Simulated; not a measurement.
# Relaxation around Au on the Al site in Al₂O₃

Au on the Al site in Al₂O₃, a crystal with space group R3̄c: charge state +1, in a supercell of 80 atoms whose total spin moment was set to 3 μB. The atoms were relaxed with PBEsol.

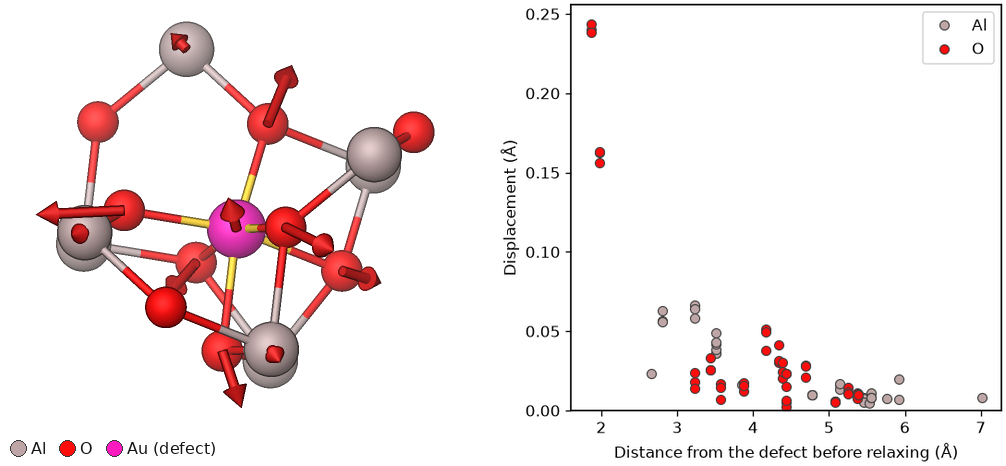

Left: the surroundings of the defect before relaxing, with arrows 6 times as long as the displacements. Right: how far each other atom moves.

The nearest neighbours of the Au atom are six O. Their distance from it grows from 1.92 to 2.12 Å on average. Au itself leaves the site's centre by 0.11 Å. The largest displacement of another atom is 0.24 Å; beyond 4.8 Å, half the shortest distance between a defect and its periodic image, no atom moves by more than 0.02 Å.

Measured cost: 3.6 min on 4 threads of Arm Neoverse V1, shared host (relaxation of atoms, PBEsol, spin-polarised, Al31AuO48, 80 atoms, charge +1, k-mesh 1×1×1, cutoff 420 eV).
